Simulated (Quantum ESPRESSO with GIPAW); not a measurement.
# Reading a static ¹³C powder pattern: GaC₃NH₁₂

GaC₃NH₁₂, trigonal, space group R3m (No. 160). The magnetic shielding tensors come from a GIPAW calculation (PBE, Quantum ESPRESSO), after the atoms had been relaxed in the given cell. The plot shows what the C site would give in a powder that doesn't spin, from the shielding tensor alone; couplings to other nuclei are left out, and 2.0 ppm of broadening is added. No reference line is used, so all values count from the isotropic shift.

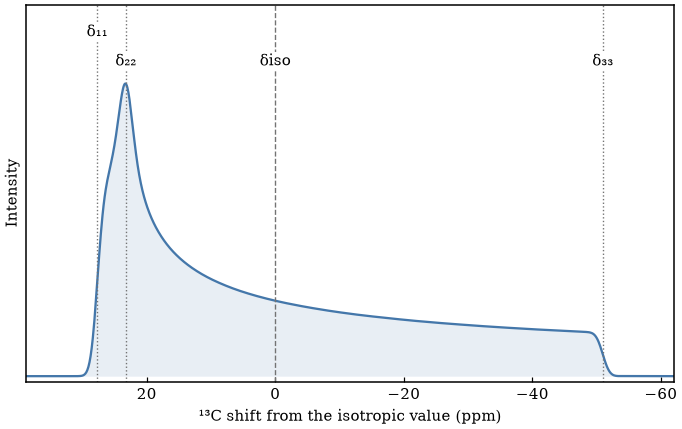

**At which shifts do the tensor's principal values lie?** 27.7, 23.3 and −51.0 ppm: the two ends and the peak between them.

**Where would the line stand under fast magic-angle spinning?** At zero, their mean.

**How large is the span?** 78.7 ppm.

Each C atom has one N and three H at 1.10 to 1.48 Å.

Wall times in the study that this comes from, which may hold more runs than are used here (PBE, GaH12C3N, 17 atoms, k-mesh 4×4×4, cutoff 70 Ry), all on 4 MPI ranks of Arm Neoverse V1, shared host:

| program | run | wall time |
| --- | --- | --- |
| Quantum ESPRESSO's pw.x | SCF | 42 s |
| Quantum ESPRESSO's gipaw.x | NMR shieldings | 7.6 min |

Each time is that of one step. Some steps read the files of earlier runs, which need not all be listed here.

[This study's Quantum ESPRESSO runs used a patched development version (8.0dev).]
